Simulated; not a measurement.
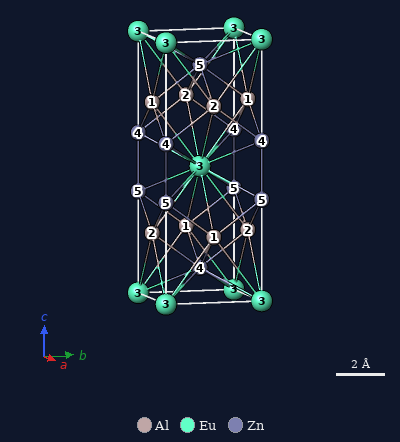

Figure 1. The starting structure (ball-and-stick view of the cell 2 times as large as that of the calculation, set on its symmetry axes, seen slightly off an axis; atoms are numbered from 1 in the order of the input). An atom can appear more than once, as a periodic image.

## EuAl₂Zn₂: geometry relaxation (part 1 of 3)

- system: EuAl₂Zn₂ (5 atoms in the cell)
- method: DFT r2SCAN, scalar-relativistic, plane waves, PAW, spin-polarised

The structure derives from a Materials Project entry. Figures and captions count atoms from 1; the log counts them from 0 in places.

**The input**
```yaml
crystal:
  lattice:
    - [-2.10402234, 2.10402234, 5.56657747]
    - [2.10402234, -2.10402234, 5.56657747]
    - [2.10402234, 2.10402234, -5.56657747]
  atoms:
    - { symbol: Al, position: [0.75, 0.25, 0.5] }
    - { symbol: Al, position: [0.25, 0.75, 0.5] }
    - { symbol: Eu, position: [0.0, 0.0, 0.0], spin: 7.46 }
    - { symbol: Zn, position: [0.61221222, 0.61221222, 0.0] }
    - { symbol: Zn, position: [0.38778778, 0.38778778, 0.0] }
basis:
  ecutwfc: 500
kpoints:
  mp_grid: { grid: [10, 10, 10] }
hamiltonian:
  xc: r2scan
scf:
  occupations: { method: gaussian, width: 0.05 }
  lower_state_search: "off"
output:
  forces: true
  stress: true
  eigenvalues: true
  populations: true
  hubbard: { sites: [{ species: Eu, l: f }] }
  write_density: true
  write_potential: true
  elf: true
  volumetric_format: npy
magnetization:
  spin_polarized: true
relax:
  adjacent_minimum: "off"
  f_tol: 0.005
  max_steps: 80
  cell: { stress_tol: 0.05 }
```

Launch command:
```bash
dft run input.yaml --threads 8 --pin off --max-ram 14336MiB --backend cpu --events-out ev --progress --plain --runs-dir out
```

**Output**
```
Eu: projections on atomic orbitals take those of the free atom [Kr 4d10] 4f7 5s2 5p6 5d0 6s2, of charge +0.00 (hamiltonian.pseudopotentials.projection_atoms); the dataset's partial waves leave at most 1.0e-3 of an orbital's norm unspanned inside its sphere
Engine: dft, aarch64-unknown-linux-gnu
Pseudopotentials: kind: paw
Pseudopotential: Al, paw, valence charge 3, recommended cutoff 500 eV (meta_gga), Al.paw
Pseudopotential: Eu, paw, valence charge 17, recommended cutoff 500 eV (meta_gga), Eu.paw
Pseudopotential: Zn, paw, valence charge 12, recommended cutoff 500 eV (meta_gga), Zn.paw
Functional definition: r2SCAN
  parameter k0 = 0.174
  parameter k1 = 0.065
  parameter a1 = 4.9479
  exchange = r2scan_x(k0 = k0, k1 = k1, a1 = a1)
  correlation = r2scan_c
Crystal: 5 atoms, lattice volume = 98.571 Å³
Basis set: ecut = 500 eV, 2509 PW (Γ), exchange–correlation on 192×192×192 points (64 copies of the dense FFT grid, shifted against one another)
Bands: 33, of which v1, the nominal top of the filled ones, is band 24 counted from 1 (23 counted from 0)
Symmetry: 16 space group operations
Space group: I4/mmm (ITA 139), of the structure as read, at distance tolerance 4.6e-5 Å
Magnetic group: BNS 139.531 (UNI 1191), of the structure as read, at distance tolerance 4.6e-5 Å
k-points: 102 of 1000
Non-local potential: Al, projectors of the file, l = 0: 2, l = 1: 2, l = 2: 1
Non-local potential: Eu, projectors of the file, l = 0: 3, l = 1: 2, l = 2: 2, l = 3: 3
Non-local potential: Zn, projectors of the file, l = 0: 2, l = 1: 2, l = 2: 3, l = 3: 1
PAW form: soft (Blöchl's): semilocal exchange-correlation on the pseudo side does not see the compensation charge
PAW frozen core: Al, regenerated for the run's functional (the file was generated under x = pbe(κ = 0.804, μ = 0.2195149727645171), c = pbe(β = 0.06672455060314922))
PAW frozen core: Eu, regenerated for the run's functional (the file was generated under x = pbe(κ = 0.804, μ = 0.2195149727645171), c = pbe(β = 0.06672455060314922))
PAW frozen core: Zn, regenerated for the run's functional (the file was generated under x = pbe(κ = 0.804, μ = 0.2195149727645171), c = pbe(β = 0.06672455060314922))
PAW one-centre angular grid: Al, 302 points (default); XC on 160 Gauss nodes
PAW one-centre angular grid: Eu, 2702 points (default); XC on 160 Gauss nodes
PAW one-centre angular grid: Zn, 590 points (default); XC on 261 of its mesh's 2673 points in the sphere
Initial density: superposition of atomic densities (chi_scale 0.1, normalization cell)
Starting moments: Σ|m| = 7.46 μB on 1 of 5 sites
Initial wavefunctions: pseudopotential atomic-orbital guess
Functional: x = r2scan, c = r2scan; τ floored in thin density (d = 2e-4 eV/Å³)
SCF iter   1: F=-16510.893408 eV  HF=-16510.614467 eV  |F-HF|=2.79e-1  |Δ(HF+E_count)|=         —  Δρ=1.96e-1 (↑1.96e-1 ↓1.50e-1)  dr2=4.67e0  dr2_τ=3.46e-1  dr2_m=2.67e1  M=7.705 μB ∫|m|=7.811 μB  β_m=1.00  ethr=3.10e-3  ⟨swp⟩=6.9  Hψ=32141  notcnv=0
preconditioner: auto → Kerker (q_TF=auto, 2.411 Å⁻¹)  [metal: Δε(μ)=0.012 eV  Ē_g=9.334 eV  σ=0.050 eV  W_gap=0.14  n_scr=32 (ndim 8)  ℏωp=25.1 eV  f_vac=0.000  D(μ)=2.23/eV (n_scr^D=10)]
spin=Collinear: Kerker preconditioning applied to the charge; magnetization (m = ρ↑ − ρ↓) channel mixes plain (no charge-response kernel on spin).
SCF iter   2: F=-16513.445268 eV  HF=-16503.702822 eV  |F-HF|=9.74e0  |Δ(HF+E_count)|=    6.91e0  Δρ=3.00e-2 (↑3.00e-2 ↓1.96e-2)  dr2=6.52e-1  dr2_τ=5.13e-2  dr2_m=4.35e-1  M=7.243 μB ∫|m|=7.414 μB  β_m=1.00  ethr=3.10e-3  ⟨swp⟩=3.4  Hψ=19441  notcnv=0  defer=279  κ⁻¹=1.0e0(r=1)
SCF iter   3: F=-16513.712099 eV  HF=-16506.921378 eV  |F-HF|=6.79e0  |Δ(HF+E_count)|=    3.22e0  Δρ=7.48e-3 (↑7.48e-3 ↓7.11e-3)  dr2=1.78e-1  dr2_τ=1.25e-3  dr2_m=3.89e-3  M=7.027 μB ∫|m|=7.228 μB  β_m=0.30  ethr=1.39e-3  ⟨swp⟩=3.0  Hψ=11878  notcnv=0  defer=307  κ⁻¹=5.7e-3(r=2)
SCF iter   4: F=-16513.993256 eV  HF=-16510.564068 eV  |F-HF|=3.43e0  |Δ(HF+E_count)|=    3.64e0  Δρ=5.46e-3 (↑5.46e-3 ↓4.73e-3)  dr2=7.76e-2  dr2_τ=4.45e-3  dr2_m=5.50e-3  M=7.046 μB ∫|m|=7.247 μB  β_m=1.00  ethr=3.78e-4  ⟨swp⟩=3.5  Hψ=15413  notcnv=0  defer=323  κ⁻¹=4.4e-3(r=3)
SCF iter   5: F=-16514.193371 eV  HF=-16512.642402 eV  |F-HF|=1.55e0  |Δ(HF+E_count)|=    2.08e0  Δρ=6.13e-3 (↑6.13e-3 ↓3.80e-3)  dr2=2.13e-2  dr2_τ=2.41e-3  dr2_m=1.65e-2  M=6.916 μB ∫|m|=7.126 μB  β_m=0.30  ethr=1.65e-4  ⟨swp⟩=3.2  Hψ=16713  notcnv=0  defer=415  κ⁻¹=3.9e-4(r=4)
SCF iter   6: F=-16514.183243 eV  HF=-16513.418788 eV  |F-HF|=7.64e-1  |Δ(HF+E_count)|=   7.76e-1  Δρ=7.03e-3 (↑7.03e-3 ↓4.08e-3)  dr2=9.35e-2  dr2_τ=1.43e-3  dr2_m=7.23e-3  M=7.005 μB ∫|m|=7.203 μB  β_m=1.00  ethr=4.54e-5  ⟨swp⟩=2.3  Hψ=13618  notcnv=0  defer=420  κ⁻¹=1.9e-4(r=5)
SCF iter   7: F=-16514.298625 eV  HF=-16513.960528 eV  |F-HF|=3.38e-1  |Δ(HF+E_count)|=   5.42e-1  Δρ=4.02e-3 (↑4.02e-3 ↓2.46e-3)  dr2=2.69e-2  dr2_τ=1.16e-3  dr2_m=2.88e-3  M=6.960 μB ∫|m|=7.152 μB  β_m=1.00  ethr=4.54e-5  ⟨swp⟩=3.1  Hψ=15618  notcnv=0  defer=419  κ⁻¹=4.9e-6(r=6)
SCF iter   8: F=-16514.315686 eV  HF=-16514.192882 eV  |F-HF|=1.23e-1  |Δ(HF+E_count)|=   2.32e-1  Δρ=4.06e-3 (↑4.06e-3 ↓1.45e-3)  dr2=2.41e-2  dr2_τ=3.76e-4  dr2_m=2.46e-3  M=6.959 μB ∫|m|=7.145 μB  β_m=1.00  ethr=4.54e-5  ⟨swp⟩=2.5  Hψ=13895  notcnv=0  defer=422  κ⁻¹=3.9e-6(r=7)
SCF iter   9: F=-16514.343516 eV  HF=-16514.282040 eV  |F-HF|=6.15e-2  |Δ(HF+E_count)|=   8.92e-2  Δρ=1.44e-3 (↑1.44e-3 ↓8.67e-4)  dr2=7.66e-4  dr2_τ=1.78e-4  dr2_m=1.14e-3  M=6.915 μB ∫|m|=7.100 μB  β_m=0.30  ethr=4.54e-5  ⟨swp⟩=2.7  Hψ=14037  notcnv=0  defer=428  κ⁻¹=3.0e-6(r=8)
SCF iter  10: F=-16514.329462 eV  HF=-16514.316239 eV  |F-HF|=1.32e-2  |Δ(HF+E_count)|=   3.42e-2  Δρ=3.29e-3 (↑3.29e-3 ↓9.64e-4)  dr2=1.59e-2  dr2_τ=5.83e-5  dr2_m=1.76e-3  M=6.953 μB ∫|m|=7.135 μB  β_m=1.00  ethr=1.63e-6  ⟨swp⟩=2.4  Hψ=13740  notcnv=0  defer=445  κ⁻¹=9.4e-6(r=8)
SCF iter  11: F=-16514.339874 eV  HF=-16514.338258 eV  |F-HF|=1.62e-3  |Δ(HF+E_count)|=   2.20e-2  Δρ=2.40e-3 (↑2.40e-3 ↓7.30e-4)  dr2=8.29e-3  dr2_τ=6.93e-5  dr2_m=9.28e-4  M=6.945 μB ∫|m|=7.124 μB  β_m=1.00  ethr=1.63e-6  ⟨swp⟩=2.4  Hψ=13211  notcnv=0  defer=446  κ⁻¹=1.2e-6(r=8)
SCF iter  12: F=-16514.346874 eV  HF=-16514.345565 eV  |F-HF|=1.31e-3  |Δ(HF+E_count)|=   7.31e-3  Δρ=1.73e-3 (↑1.73e-3 ↓3.95e-4)  dr2=2.32e-3  dr2_τ=3.18e-5  dr2_m=9.39e-4  M=6.909 μB ∫|m|=7.089 μB  β_m=0.30  ethr=1.63e-6  ⟨swp⟩=2.5  Hψ=13493  notcnv=0  defer=451  κ⁻¹=6.1e-7(r=8)
SCF iter  13: F=-16514.348841 eV  HF=-16514.347350 eV  |F-HF|=1.49e-3  |Δ(HF+E_count)|=   1.79e-3  Δρ=7.91e-4 (↑7.91e-4 ↓2.39e-4)  dr2=5.03e-4  dr2_τ=9.81e-6  dr2_m=2.01e-4  M=6.915 μB ∫|m|=7.095 μB  β_m=0.30  ethr=1.63e-6  ⟨swp⟩=1.5  Hψ=8668  notcnv=0  defer=450  κ⁻¹=1.2e-6(r=8)
SCF iter  14: F=-16514.349408 eV  HF=-16514.348379 eV  |F-HF|=1.03e-3  |Δ(HF+E_count)|=   1.03e-3  Δρ=3.23e-4 (↑3.23e-4 ↓1.76e-4)  dr2=6.61e-5  dr2_τ=5.75e-6  dr2_m=4.68e-5  M=6.919 μB ∫|m|=7.098 μB  β_m=1.20  ethr=1.07e-6  ⟨swp⟩=2.0  Hψ=7986  notcnv=0  defer=450
Mixer restart at iter 14: flushing history
spin-set hold released at iteration 14 (site moments contracting): the magnetisation degrees of freedom join the quasi-Newton model from the next iteration; the mixer history was flushed
SCF iter  15: F=-16514.349425 eV  HF=-16514.349183 eV  |F-HF|=2.41e-4  |Δ(HF+E_count)|=   8.05e-4  Δρ=3.72e-4 (↑3.72e-4 ↓7.02e-5)  dr2=1.02e-4  dr2_τ=2.17e-6  dr2_m=4.20e-5  M=6.925 μB ∫|m|=7.103 μB  β_m=1.20  ethr=1.41e-7  ⟨swp⟩=2.0  Hψ=11392  notcnv=0  defer=452  κ⁻¹=1.0e0(r=1)
SCF iter  16: F=-16514.349534 eV  HF=-16514.349147 eV  |F-HF|=3.87e-4  |Δ(HF+E_count)|=   3.64e-5  Δρ=6.87e-5 (↑6.87e-5 ↓4.72e-5)  dr2=7.59e-7  dr2_τ=3.41e-7  dr2_m=2.85e-6  M=6.922 μB ∫|m|=7.101 μB  β_m=1.20  ethr=1.41e-7  ⟨swp⟩=1.6  Hψ=6950  notcnv=0  defer=452  κ⁻¹=1.6e-2(r=2)
SCF iter  17: F=-16514.349549 eV  HF=-16514.349369 eV  |F-HF|=1.80e-4  |Δ(HF+E_count)|=   2.22e-4  Δρ=7.38e-5 (↑7.38e-5 ↓2.85e-5)  dr2=2.65e-6  dr2_τ=2.03e-7  dr2_m=2.12e-6  M=6.922 μB ∫|m|=7.101 μB  β_m=1.20  ethr=1.62e-9  ⟨swp⟩=3.0  Hψ=11976  notcnv=0  defer=452  κ⁻¹=7.3e-4(r=3)
SCF iter  18: F=-16514.349561 eV  HF=-16514.349530 eV  |F-HF|=3.15e-5  |Δ(HF+E_count)|=   1.61e-4  Δρ=6.00e-5 (↑6.00e-5 ↓1.17e-5)  dr2=3.02e-6  dr2_τ=2.58e-8  dr2_m=9.76e-7  M=6.922 μB ∫|m|=7.101 μB  β_m=1.20  ethr=1.62e-9  ⟨swp⟩=3.0  Hψ=12726  notcnv=0  defer=452  κ⁻¹=5.7e-5(r=4)
SCF iter  19: F=-16514.349564 eV  HF=-16514.349555 eV  |F-HF|=8.18e-6  |Δ(HF+E_count)|=   2.57e-5  Δρ=4.97e-5 (↑4.97e-5 ↓8.77e-6)  dr2=2.34e-6  dr2_τ=1.18e-8  dr2_m=6.41e-7  M=6.922 μB ∫|m|=7.101 μB  β_m=1.20  ethr=1.62e-9  ⟨swp⟩=2.0  Hψ=11066  notcnv=0  defer=452  κ⁻¹=1.3e-5(r=5)
SCF iter  20: F=-16514.349566 eV  HF=-16514.349566 eV  |F-HF|=1.04e-7  |Δ(HF+E_count)|=   1.05e-5  Δρ=1.47e-5 (↑1.47e-5 ↓3.80e-6)  dr2=2.93e-7  dr2_τ=6.77e-10  dr2_m=5.73e-8  M=6.922 μB ∫|m|=7.101 μB  β_m=1.20  ethr=1.62e-9  ⟨swp⟩=2.5  Hψ=11370  notcnv=0  defer=452  κ⁻¹=4.8e-6(r=6)
SCF iter  21: F=-16514.349566 eV  HF=-16514.349566 eV  |F-HF|=2.18e-7  |Δ(HF+E_count)|=   1.72e-7  Δρ=1.74e-5 (↑1.74e-5 ↓2.02e-6)  dr2=2.89e-7  dr2_τ=3.06e-10  dr2_m=6.05e-8  M=6.922 μB ∫|m|=7.101 μB  β_m=1.20  ethr=6.24e-10  ⟨swp⟩=2.0  Hψ=10922  notcnv=0  defer=452  κ⁻¹=1.3e-6(r=7)
SCF iter  22: F=-16514.349566 eV  HF=-16514.349566 eV  |F-HF|=1.15e-8  |Δ(HF+E_count)|=   6.21e-8  Δρ=5.37e-6 (↑5.37e-6 ↓1.14e-6)  dr2=3.12e-8  dr2_τ=4.37e-11  dr2_m=5.76e-9  M=6.922 μB ∫|m|=7.101 μB  ethr=2.13e-10  ⟨swp⟩=15.5  Hψ=52757  notcnv=0
SCF 1 converged in 22 iterations: F = -16514.349566 eV  dr2 = 3.12e-8
  greatest PAW one-centre occupation: 0.996 electrons in one spin orbital (limit 2), on the Eu atom at site 2 (counted from 0), in its partial waves of l = 0
relax step   1: F+E_penalty+E_count = -16514.34956616 eV  Δ(F+E_penalty+E_count) = +0.000e0 eV  max|allowed force component| = 7.169e-2 eV/Å  Δτ_max = 0.0000 Å  P = -0.989 GPa  Ω = 98.571 Å³  (22 SCF iters, dr2 threshold 1.00e-7 eV, accepted)
Crystal: 5 atoms, lattice volume = 97.098 Å³
Basis set: ecut = 500 eV, 2477 PW (Γ), exchange–correlation on 192×192×192 points (64 copies of the dense FFT grid, shifted against one another)
Initial density: handed on by an earlier stage of this run
Starting moments: Σ|m| = 7.46 μB on 1 of 5 sites; this step starts from the density that it was given
Initial wavefunctions: those handed on with the density
iter 1 solved again at ethr=6.24e-6 eV; its pass at ethr=3.10e-3 eV (dr2=2.93e-3 eV) is discarded
```

Timing: the r2SCAN cell relaxation behind this (5 atoms in its input) needed 1.7 min of wall time on 8 threads of Arm Neoverse V1, with a peak memory of 1.5 GiB. The host was shared with other jobs. The program was a development build.
